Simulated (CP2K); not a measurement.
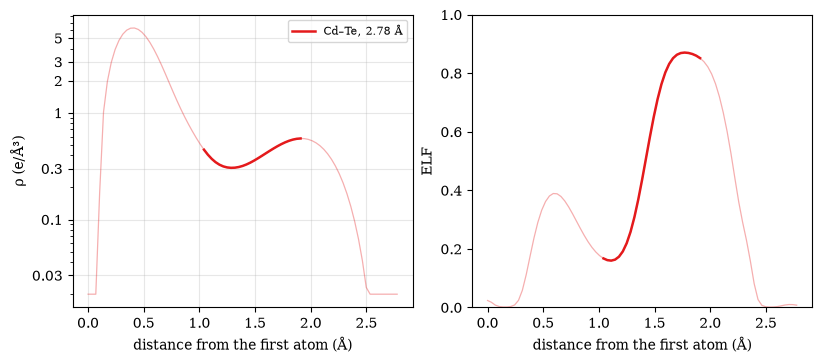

Figure. CdTe. Valence charge density (pseudo) and ELF along straight lines between neighbouring atoms. Thin, pale parts lie inside the atomic spheres.

Space group F-43m; computed pressure about 7 GPa in this cell.

The calculation used CP2K, Kohn-Sham DFT of a periodic cell, PBE, GTH-PBE with SR-SZV basis.

Core electrons are replaced by pseudopotentials, and the valence fields are smoothed inside the atomic spheres.

The calculation's input:

```
&GLOBAL
  PROJECT cdte_charges
  RUN_TYPE ENERGY_FORCE
  PRINT_LEVEL LOW
&END GLOBAL
&FORCE_EVAL
  METHOD QS
  STRESS_TENSOR ANALYTICAL
  &DFT
    BASIS_SET_FILE_NAME BASIS_MOLOPT
    POTENTIAL_FILE_NAME GTH_POTENTIALS
    &MGRID
      CUTOFF 450
      REL_CUTOFF 60
      NGRIDS 4
    &END MGRID
    &QS
      METHOD GPW
      EPS_DEFAULT 1.0E-10
    &END QS
    &KPOINTS
      SCHEME MONKHORST-PACK 7 7 7
      GAMMA_CENTERED T
      SYMMETRY T
      SYMMETRY_BACKEND SPGLIB
    &END KPOINTS
    &SCF
      SCF_GUESS ATOMIC
      EPS_SCF 1.0E-6
      MAX_SCF 100
      ADDED_MOS 4
      CHOLESKY OFF
      EPS_EIGVAL 1.0E-7
      &DIAGONALIZATION ON
        ALGORITHM STANDARD
      &END DIAGONALIZATION
      &MIXING ON
        METHOD BROYDEN_MIXING
        ALPHA 0.4
        BETA 1.5
        NBUFFER 8
      &END MIXING
      &SMEAR ON
        METHOD FERMI_DIRAC
        ELECTRONIC_TEMPERATURE [K] 580.226
      &END SMEAR
    &END SCF
    &XC
      &XC_FUNCTIONAL
        &GGA_X_PBE
        &END GGA_X_PBE
        &GGA_C_PBE
        &END GGA_C_PBE
      &END XC_FUNCTIONAL
    &END XC
    &PRINT
      &KPOINTS ON
      &END KPOINTS
      &MULLIKEN ON
      &END MULLIKEN
      &MO ON
        ENERGIES T
        OCCUPATION_NUMBERS T
        &EACH
          QS_SCF 0
        &END EACH
        ADD_LAST NUMERIC
      &END MO
      &LOWDIN ON
      &END LOWDIN
      &HIRSHFELD ON
        SHAPE_FUNCTION DENSITY
      &END HIRSHFELD
      &VORONOI ON
        VORONOI_RADII VDW
      &END VORONOI
      &E_DENSITY_CUBE ON
        STRIDE 1
      &END E_DENSITY_CUBE
      &V_HARTREE_CUBE ON
        STRIDE 1
      &END V_HARTREE_CUBE
      &ELF_CUBE ON
        STRIDE 1
      &END ELF_CUBE
    &END PRINT
  &END DFT
  &SUBSYS
    &CELL
      A 4.5325544674 0.0000000000 0.0000000000
      B 2.2662772337 3.9253073128 0.0000000000
      C 2.2662772337 1.3084357709 3.7008152255
      PERIODIC XYZ
    &END CELL
    &COORD
      Te  6.7988317011 3.9253073128 2.7756114191
      Cd  0.0000000000 0.0000000000 0.0000000000
    &END COORD
    &KIND Te
      BASIS_SET SZV-MOLOPT-SR-GTH-q6
      POTENTIAL GTH-PBE-q6
    &END KIND
    &KIND Cd
      BASIS_SET SZV-MOLOPT-SR-GTH-q12
      POTENTIAL GTH-PBE-q12
    &END KIND
    &PRINT
      &ATOMIC_COORDINATES ON
      &END ATOMIC_COORDINATES
      &CELL ON
      &END CELL
    &END PRINT
  &END SUBSYS
  &PRINT
    &FORCES ON
    &END FORCES
    &STRESS_TENSOR ON
    &END STRESS_TENSOR
  &END PRINT
&END FORCE_EVAL
```

Run with:

```sh
OMP_NUM_THREADS=1 cp2k.psmp -i cdte_charges.inp -o cdte_charges.out
```

Below, planes, directions and counts refer to the conventional cell (a = 6.41 Å, b = 6.41 Å, c = 6.41 Å, α = 90.00°, β = 90.00°, γ = 90.00°).

Q: What can be read from the curves?

A: Cd–Te (2.78 Å): ρ is about 0.32 e/Å³ halfway; the ELF is about 0.45 at the midpoint and 0.15 at its lowest between the atoms.

The CP2K run behind this (2 atoms in its input) needed 21 s (wall time) on one thread of Intel Xeon Platinum 8259CL (Skylake/Cascade Lake). The host was shared, so the time is rough.
